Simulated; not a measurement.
# Cost against accuracy in the optics of WO2 (model structure)

How far do the settings move the optical read-outs of WO2 (model structure)? The cell was made here by substitution or stacking, whether or not such a phase is known.

Program: an electronic-structure code. Level of theory: DFT, PBE, plane-wave PAW, default files, scalar-relativistic, independent-particle optical response without local fields. Results are calculated unless marked as measured.

### Step 1. Set-up

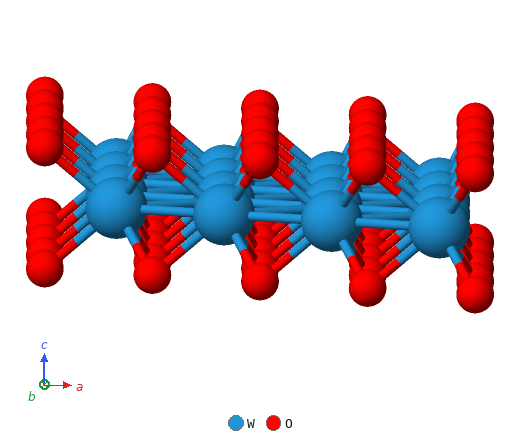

The starting structure, seen nearly edge on (tungsten blue, oxygen red). 4×4×1 cells are drawn. Bonds to atoms that aren't drawn are left out. Some periodic images of atoms are drawn too.

The cell holds 3 atoms: 1 W and 2 O. Its edges and angles: a = 2.583 Å, b = 2.583 Å, c = 28.861 Å, α = 90.0°, β = 90.0°, γ = 120.0°. All S replaced by O in a single layer of WS2. Vacuum lies along c. The height across the vacuum is the one that the program set for its solve, not the one typed.

### Step 2. Relaxation

The structure was built or cut out here, so it is relaxed before any spectrum is computed.

This step: DFT, PBE, plane-wave PAW, default files, scalar-relativistic, relaxation.

input.yaml

```yaml
crystal:
  lattice:
    - [2.58275601, 0.0, 0.0]
    - [-1.29137801, 2.23673232, 0.0]
    - [0.0, 0.0, 19.11892362]
  atoms:
    - { symbol: W, position: [0.66666667, 0.33333333, 0.5] }
    - { symbol: O, position: [0.0, 0.0, 0.56617403] }
    - { symbol: O, position: [0.0, 0.0, 0.43382597] }
  periodic: [true, true, false]
kpoints:
  mp_grid: { grid: [12, 12, 1] }
scf:
  occupations: { method: fermi_dirac, width: 0.05 }
hamiltonian:
  xc: pbe
  pseudopotentials: { kind: paw }
output:
  forces: true
  stress: true
relax:
  f_tol: 0.02
  max_steps: 50
  cell: {}
```

Started as:

```console
$ dft run input.yaml --threads 4 --pin off --max-ram 8192MiB --backend cpu --events-out ev --progress --plain --runs-dir out
```

Numbers of over 12 decimals in the logs are rounded to 6 here.

Output:

```text
[...]
cell:  # Å, volume = 200.7583 Å³
    - [2.834119, 3.1676996831538593e-9, 0]
    - [-1.417059, 2.454419, 0]
    - [0, 0, 28.860705]
  atoms:
    - { symbol: W, position: [0.666667, 0.333333, 0.331228] }
    - { symbol: O, position: [2.4461068523467734e-17, -2.4671622746198937e-17, 0.374047] }
    - { symbol: O, position: [2.488217696947364e-17, -2.4671622746742422e-17, 0.288409] }
[key lines of the parts left out:]
SCF converged after 7 iterations
Free energy (F): -11520.520359 eV
Fermi energy:    -5.650970 eV
P = ½ c Tr σ = 0.0266 N/m
```

Wall time 40 s (4 threads of Arm Neoverse N1, shared host); peak memory 0.44 GiB.

With the open boundary the program solves in a cell lengthened to 28.9 Å along the normal; volumes below are of that cell.

The steps of the relaxation:

```csv
step,energy less that of the first step (eV),largest force component (eV/Å),volume (Å³)
1,0.0000,1.8410,166.73
2,-1.1960,0.5286,183.46
3,-1.4585,0.1706,195.15
4,-1.4698,0.0416,198.20
5,-1.4697,0.0059,198.54
6*,-1.5542,0.0199,198.54
7,-1.5574,0.0015,200.49
8,-1.5572,0.0029,200.76
9*,-1.5591,0.0034,200.76
```

Relaxation steps marked * repeat the geometry before them on a plane-wave basis chosen anew for their cell, so energy and pressure can jump there.

The run keeps the 12 symmetry operations that it works with, so distortions that break them were not tested.

```csv
cell as run,before,after,change
a (Å),2.583,2.834,+9.7 %
b (Å),2.583,2.834,+9.7 %
```

The atoms that moved most (Å, along periodic axes as changes of fractional coordinates times the final cell, across vacuum about the mean position):

```csv
atom,dx,dy,dz,length
O2,0.000,0.000,-0.029,0.029
O3,0.000,0.000,0.029,0.029
```

Final coordinates:

```
W O
1.0
     2.83412    0.00000    0.00000
    -1.41706    2.45442    0.00000
     0.00000    0.00000   28.86070
W O
1 2
Direct
  0.66667 0.33333 0.33123
  0.00000 0.00000 0.37405
  0.00000 0.00000 0.28841
```

The relaxation ends with a largest force component of 0.0034 eV/Å.

### Step 3. Spectrum

The spectrum is a sum over vertical transitions between filled and empty bands at the fixed density, so many empty bands are needed.

This step: DFT, PBE, plane-wave PAW, default files, scalar-relativistic, independent-particle optical response without local fields.

input.yaml

```yaml
crystal:
  lattice:
    - [2.834118549, 3.2e-09, 0.0]
    - [-1.4170592772, 2.4544186592, 0.0]
    - [0.0, 0.0, 17.47]
  atoms:
    - { symbol: W, position: [0.6666666667, 0.3333333333, 0.5] }
    - { symbol: O, position: [0.0, 0.0, 0.5707376637] }
    - { symbol: O, position: [0.0, 0.0, 0.4292623363] }
kpoints:
  mp_grid: { grid: [11, 11, 1] }
scf:
  occupations: { method: fixed }
hamiltonian:
  xc: pbe
  pseudopotentials: { kind: paw }
output:
  optics:
    e_range: [0, 15]
    de: 0.05
    sigma: 0.1
    nscf_kmesh: { grid: [21, 21, 1] }
    bands: { spectra_wanted_up_to: 15 }
```

Output:

```text
[...]
Crystal: 3 atoms, lattice volume = 121.523 Å³
Basis set: ecut = 420 eV, 2387 PW (Γ)
Bands: 17, of which v1, the nominal top of the filled ones, is band 13 counted from 1 (12 counted from 0)
[...]
k-points: 16 of 121 (time reversal used)
[...]
SCF 1 converged in 10 iterations: F = -11520.520327 eV  dr2 = 2.30e-13
[...]
SCF converged after 10 iterations
Free energy (F): -11520.520327 eV
[...]
Fermi energy:    -0.824948 eV
[...]
(head of the table of spectra)
# eps_inf(xx yy zz) = 4.094897 4.094897 2.143508
# eps_inf_bands = all
# eps_inf_summed_bands(xx yy zz) = 4.048291 4.048291 2.091305
# eps_inf_completed(xx yy zz) = 4.094897 4.094897 2.143508
# k_sum = mesh_cells
# eps2_relative_error = 0.0007
# eps_inf_relative_error = 0.0040
# f_sum_n_eff(xx yy zz) = 16.998355 16.998355 16.741726 of n_electrons = 26.000000
# f_sum_n_eff_momentum_only(xx yy zz) = 14.590593 14.590593 14.376323
# n_bands = 38
# n_bands_set_by = photon_energy
# valid_up_to_ev = 20.173335
# evaluated_top_ev = 104.450000
# all_electron_strengths = true
# band_completion = completed
# lanczos_steps = 9
# wanted_up_to_ev = 15.000000
# change_inside_cells = 0.0016 (estimated)
```

Elapsed: 48 s, on 4 threads; peak memory 0.75 GiB.

This step gave:

| Quantity | Value |
| --- | --- |
| static polarisability along x | 4.303 Å |
| onset (0.5 % absorbance, or the direct gap if higher) | 1.902 eV |
| strongest absorbance peak | 8.914 eV |
| peak absorbance | 25.15 % |
| least direct gap on the mesh | 1.902 eV |
| bands summed | 38 |
| spectra valid up to | 20.17 eV |
| program's estimate of the k-sum error in Im epsilon | 0.07 % |
| electrons in the f-sum | 17.00 |

The absorbance of the free sheet, E ∥ x or y has structure finer than the step of the table below, so its rows give means over 1 eV, whole bins alone (the curve runs from 0 to 15 eV). Peaks (eV: height): 4.7: 22.2, 5.2: 10.9, 6.0: 11.6, 7.7: 19.9, 8.9: 25.1.

Absorbance of the free sheet, E ∥ x or y against photon energy; means over each step:

```csv
photon energy (eV),"absorbance of the free sheet, E ∥ x or y (%)"
1,0
2,2.70
3,6.56
4,11.6
5,11.8
6,6.58
7,8.30
8,17.3
9,18.8
10,10.1
11,5.51
12,4.44
13,3.45
14,3.19
```

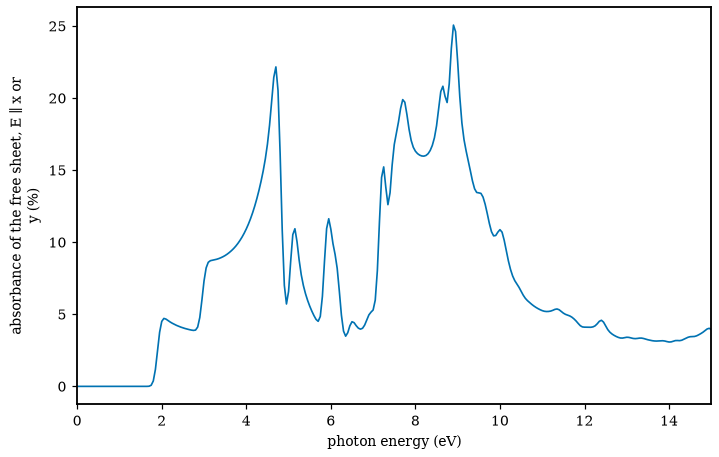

Absorbance of the free sheet, E ∥ x or y against photon energy.

### Step 4. Settings drawn wide

A setting or two is moved away from the usual value to see whether the spectrum cares.

input.yaml, as its differences from that of step 3:

```diff
@@ -10,5 +10,6 @@
 kpoints:
-  mp_grid: { grid: [11, 11, 1] }
+  mp_grid: { grid: [16, 16, 1] }
 scf:
   occupations: { method: fixed }
+  eigensolver: { kind: davidson }
 hamiltonian:
@@ -23 +24,3 @@
     bands: { spectra_wanted_up_to: 15 }
+basis:
+  precision: f64
```

Output:

```text
[...]
Crystal: 3 atoms, lattice volume = 121.523 Å³
Basis set: ecut = 420 eV, 2387 PW (Γ)
Bands: 17, of which v1, the nominal top of the filled ones, is band 13 counted from 1 (12 counted from 0)
[...]
k-points: 30 of 256 (time reversal used)
[...]
SCF 1 converged in 9 iterations: F = -11520.520430 eV  dr2 = 1.03e-12
[...]
SCF converged after 9 iterations
Free energy (F): -11520.520430 eV
[...]
Fermi energy:    -0.824943 eV
[...]
(head of the table of spectra)
# eps_inf(xx yy zz) = 4.094898 4.094898 2.143509
# eps_inf_bands = all
# eps_inf_summed_bands(xx yy zz) = 4.048292 4.048292 2.091306
# eps_inf_completed(xx yy zz) = 4.094898 4.094898 2.143509
# k_sum = mesh_cells
# eps2_relative_error = 0.0007
# eps_inf_relative_error = 0.0040
# f_sum_n_eff(xx yy zz) = 16.998367 16.998367 16.741741 of n_electrons = 26.000000
# f_sum_n_eff_momentum_only(xx yy zz) = 14.590605 14.590605 14.376338
# n_bands = 38
# n_bands_set_by = photon_energy
# valid_up_to_ev = 20.173331
# evaluated_top_ev = 104.450000
# all_electron_strengths = true
# band_completion = completed
# lanczos_steps = 9
# wanted_up_to_ev = 15.000000
# change_inside_cells = 0.0016 (estimated)
```

It took 49 s on 4 threads; peak memory 0.75 GiB; 2.6 min of CPU time.

The absorbance of the free sheet has structure finer than the step of the table below, so its rows give means over 1 eV, whole bins alone (the curve runs from 0 to 15 eV). Peaks (eV: height): base run 4.7: 22.2, 5.2: 10.9, 6.0: 11.6, 7.7: 19.9, 8.9: 25.1; settings drawn wide 4.7: 22.2, 5.2: 10.9, 6.0: 11.6, 7.7: 19.9, 8.9: 25.1.

The runs together. Table of absorbance of the free sheet by photon energy; means over each step:

```csv
photon energy (eV),base run (%),settings drawn wide (%)
1,0,0
2,2.70,2.70
3,6.56,6.56
4,11.6,11.6
5,11.8,11.8
6,6.58,6.58
7,8.30,8.30
8,17.3,17.3
9,18.8,18.8
10,10.1,10.1
11,5.51,5.51
12,4.44,4.44
13,3.45,3.45
14,3.19,3.19
```

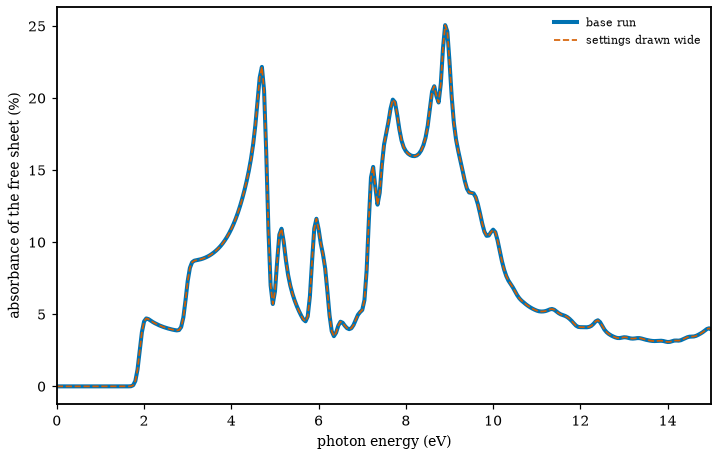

Absorbance of the free sheet against photon energy.

The static polarisability stays at 4.30 Å, the least direct gap stays at 1.90 eV, the onset stays at 1.90 eV and the strongest peak stays at 8.91 eV, at about the same cost.

### Step 5. A changed input

In this try the input is made faulty on purpose, to show what that does.

input.yaml, the sections that differ from step 4:

```yaml
kpoints:
  mp_grid: { grid: [11, 11, 1] }
scf:
  occupations: { method: fixed }
  max_iter: 100
hamiltonian:
  xc: pbe
  pseudopotentials: { kind: nc }
magnetization:
  spin_polarized: true
  spin_orbit: true
# crystal, output: as in step 4
# basis: removed
```

Output:

```text
Error: 2 input errors — fix all and re-run
  1. inconsistent input (magnetization.spin_orbit, magnetization.noncollinear): true requires noncollinear: true — spin–orbit coupling acts on 2-spinor wavefunctions; set both flags
  2. inconsistent input (magnetization.spin_orbit, hamiltonian.pseudopotentials.kind): true requires a fully-relativistic hamiltonian.pseudopotentials.kind (nc_fr or paw_fr), or kind: all_electron without datasets and paw, which then solves Dirac's equation on LAPW. paw_fr resolves this project's PAW files (source: dft) by j as it reads them
```

Wall time 0.08 s (4 threads); peak memory 0.031 GiB.

The run ended with an error.

The program's message: “Error: 2 input errors — fix all and re-run”

The change that led to it: magnetization and hamiltonian.pseudopotentials = {"kind": "nc"}.

The cure is to go back to the base run's input.

### Step 6. Functional PBEsol

Another local or semilocal functional on the same cell shows how much of the result is the choice of functional.

This step: DFT, PBEsol, plane-wave PAW, default files, scalar-relativistic, independent-particle optical response without local fields.

input.yaml, the sections that differ from step 5:

```yaml
scf:
  occupations: { method: fixed }
hamiltonian:
  xc: pbesol
  pseudopotentials: { kind: paw }
# crystal, kpoints, output: as in step 5
# magnetization: removed
```

Output:

```text
[...]
Crystal: 3 atoms, lattice volume = 121.523 Å³
Basis set: ecut = 420 eV, 2387 PW (Γ)
Bands: 17, of which v1, the nominal top of the filled ones, is band 13 counted from 1 (12 counted from 0)
[...]
k-points: 16 of 121 (time reversal used)
[...]
SCF 1 converged in 10 iterations: F = -11379.177366 eV  dr2 = 4.34e-12
[...]
SCF converged after 10 iterations
Free energy (F): -11379.177366 eV
[...]
Fermi energy:    -0.875396 eV
[...]
(head of the table of spectra)
# eps_inf(xx yy zz) = 4.124361 4.124361 2.149275
# eps_inf_bands = all
# eps_inf_summed_bands(xx yy zz) = 4.078329 4.078329 2.097608
# eps_inf_completed(xx yy zz) = 4.124361 4.124361 2.149275
# k_sum = mesh_cells
# eps2_relative_error = 0.0008
# eps_inf_relative_error = 0.0040
# f_sum_n_eff(xx yy zz) = 17.079930 17.079930 16.819681 of n_electrons = 26.000000
# f_sum_n_eff_momentum_only(xx yy zz) = 14.683610 14.683610 14.463307
# n_bands = 38
# n_bands_set_by = photon_energy
# valid_up_to_ev = 20.233569
# evaluated_top_ev = 104.400000
# all_electron_strengths = true
# band_completion = completed
# lanczos_steps = 9
# wanted_up_to_ev = 15.000000
# change_inside_cells = 0.0016 (estimated)
```

It took 44 s on 4 threads; peak memory 0.78 GiB.

Read-outs, printed or worked out from the files:

```
static polarisability along x                         : 4.344 Å
onset (0.5 % absorbance, or the direct gap if higher) : 1.877 eV
strongest absorbance peak                             : 8.911 eV
peak absorbance                                       : 25.29 %
least direct gap on the mesh                          : 1.877 eV
spectra valid up to                                   : 20.23 eV
program's estimate of the k-sum error in Im epsilon   : 0.08 %
electrons in the f-sum                                : 17.08
```

The absorbance of the free sheet has structure finer than the step of the table below, so its rows give means over 1 eV, whole bins alone (the curve runs from 0 to 15 eV). Peaks (eV: height): base run 4.7: 22.2, 5.2: 10.9, 6.0: 11.6, 7.7: 19.9, 8.9: 25.1; functional PBEsol 4.7: 22.2, 5.2: 10.9, 5.9: 11.7, 7.7: 19.7, 8.9: 25.2.

The runs together. Table of absorbance of the free sheet by photon energy; means over each step:

```csv
photon energy (eV),base run (%),functional PBEsol (%)
1,0,0
2,2.70,2.77
3,6.56,6.55
4,11.6,11.4
5,11.8,12.0
6,6.58,6.80
7,8.30,8.55
8,17.3,17.3
9,18.8,18.8
10,10.1,10.1
11,5.51,5.52
12,4.44,4.49
13,3.45,3.57
14,3.19,3.22
```

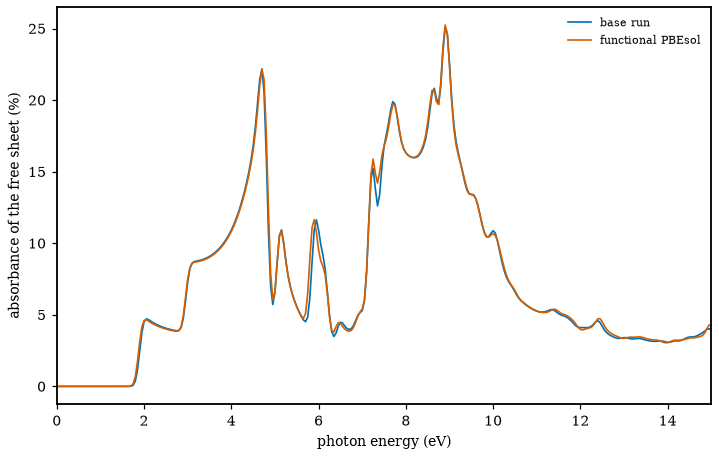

Absorbance of the free sheet against photon energy.

The static polarisability goes from 4.30 to 4.34 Å, the least direct gap goes from 1.90 to 1.88 eV, the onset goes from 1.90 to 1.88 eV and the strongest peak stays at 8.91 eV, at about the same cost.

### Step 7. Sum at the mesh points, 19×19×1

Without k·p interpolation the sum runs over the mesh points alone, as most programs do it; it is cheaper and noisier.

This step: DFT, PBE, plane-wave PAW, default files, scalar-relativistic, independent-particle optical response without local fields.

input.yaml, as its differences from that of step 6:

```diff
@@ -14,3 +14,3 @@
 hamiltonian:
-  xc: pbesol
+  xc: pbe
   pseudopotentials: { kind: paw }
@@ -21,3 +21,4 @@
     sigma: 0.1
-    nscf_kmesh: { grid: [21, 21, 1] }
+    nscf_kmesh: { grid: [19, 19, 1] }
+    kdotp_interpolation: "off"
     bands: { spectra_wanted_up_to: 15 }
```

Output:

```text
[...]
Crystal: 3 atoms, lattice volume = 121.523 Å³
Basis set: ecut = 420 eV, 2387 PW (Γ)
Bands: 17, of which v1, the nominal top of the filled ones, is band 13 counted from 1 (12 counted from 0)
[...]
k-points: 16 of 121 (time reversal used)
[...]
SCF 1 converged in 10 iterations: F = -11520.520327 eV  dr2 = 2.30e-13
[...]
SCF converged after 10 iterations
Free energy (F): -11520.520327 eV
[...]
Fermi energy:    -0.824948 eV
[...]
(head of the table of spectra)
# eps_inf(xx yy zz) = 4.094686 4.094686 2.143405
# eps_inf_bands = all
# eps_inf_summed_bands(xx yy zz) = 4.048106 4.048106 2.091245
# eps_inf_completed(xx yy zz) = 4.094686 4.094686 2.143405
# k_sum = mesh_points (output.optics.kdotp_interpolation: off)
# eps_inf_relative_error = 0.0073
# f_sum_n_eff(xx yy zz) = 17.003318 17.003318 16.743880 of n_electrons = 26.000000
# f_sum_n_eff_momentum_only(xx yy zz) = 14.594994 14.594994 14.378129
# n_bands = 38
# n_bands_set_by = photon_energy
# valid_up_to_ev = 20.273872
# evaluated_top_ev = 104.400000
# all_electron_strengths = true
# band_completion = completed
# lanczos_steps = 9
# wanted_up_to_ev = 15.000000
```

Wall time 24 s (4 threads); peak memory 0.48 GiB; 79 s of CPU time.

This step gave:

| Property | Result |
| --- | --- |
| static polarisability along x | 4.302 Å |
| least direct gap on the mesh | 1.902 eV |
| spectra valid up to | 20.27 eV |
| electrons in the f-sum | 17.00 |

The sum runs over mesh points 0.13 Å⁻¹ apart with no interpolation, so peaks are partly noise of the mesh and static values carry its error.

(Part 1 of 2 ends here.)

[Logs are printed without paths, hosts, clocks, repeated set-up lines and the standing remarks that a program may print on its own settings, such as how far it seeks lower states.]

[Hosts, paths, dates, database ids (printed as entryN), source tags and the programs' standing remarks are cut or masked in the printed files.]
